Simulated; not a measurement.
## Si₂H₃O: single-point calculation

System: Si₂H₃O, multiplicity 2.
Method: UKS PBE-D4/def2-TZVPP.

The geometry comes from this level: PBE0-D4/def2-TZVP.

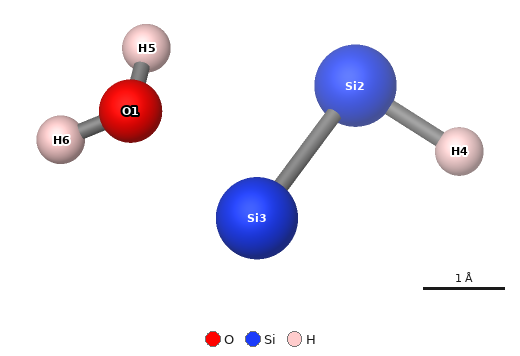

Fig. 1: The structure as given in the input (ball-and-stick view, seen at a tilt; atoms are numbered from 1 in the order of the input). Bond lengths as drawn: H–O 0.96 to 0.97 Å, H–Si 1.52 Å and Si–Si 2.28 Å.

Input
```yaml
crystal:
  periodic: [false, false, false]
  atoms:
    - {symbol: O, position_ang: [0.402103, 1.084003, 0.645325]}
    - {symbol: Si, position_ang: [0.122375, -1.394888, -1.080172]}
    - {symbol: Si, position_ang: [-0.849425, -0.536273, 0.799933]}
    - {symbol: H, position_ang: [-0.601244, -2.725852, -0.962007]}
    - {symbol: H, position_ang: [0.835814, 1.062977, -0.224839]}
    - {symbol: H, position_ang: [-0.017646, 1.941988, 0.774120]}
basis:
  gaussian: {orbitals: def2-TZVPP}
magnetization: {spin_polarized: true, initial_magnetization: 1}
hamiltonian: {xc: pbe, dispersion: d4}
```

Run on 2 threads of Intel Xeon, 31 GiB of memory available, shared host.

Launched with:
```bash
dft run in.yaml --threads 2 --pin off --events-out ev --progress --plain --max-ram 4352MiB
```

What the program printed
```
Functional definition: PBE
  name "PBE"
  cite "Perdew, Burke & Ernzerhof, Phys. Rev. Lett. 77, 3865 (1996) doi:10.1103/PhysRevLett.77.3865"
  parent pbe
  parameter kappa = 0.804
  parameter beta = 0.06672455060314922
  exchange = pbe_x(kappa = kappa, mu = beta*pi^2/3)
  correlation = pbe_c(beta = beta)
904 factors; their error is unknown
mean field evaluation 1: about -17833.8238 eV, gradient 3.8e1 eV
mean field evaluation 2: about -17816.7528 eV, gradient 7.6e1 eV
mean field evaluation 4: about -17839.0848 eV, gradient 4.6e0 eV
mean field evaluation 8: about -17839.2412 eV, gradient 8.6e-2 eV
mean field evaluation 16: about -17839.2071 eV, gradient 1.9e-3 eV
mean field evaluation 32: about -17839.2071 eV, gradient 7.1e-6 eV
mean field -17839.20711919 eV, -655.5787697813 hartree, gradient 7.1e-6 eV, S^2 0.759610; 5 other end points of the search recorded, 0 dependent functions left out
reference -17839.20715515 eV, -655.5787711027 hartree; 20, 19 occupied and 137, 138 virtual orbitals, 904 factors
Total energy: -17839.34102411 eV, -655.5836906965 hartree
```

Key numbers

- outcome: converged
- total energy: −17839.3410 eV
- mean-field energy: −17839.2072 eV
- dispersion energy: −0.1339 eV
- ⟨S²⟩: 0.760
- SCF solution under orbital rotations: stable
- wall time: 3.4 s (CPU time 6.4 s)
- peak memory: 0.33 GiB
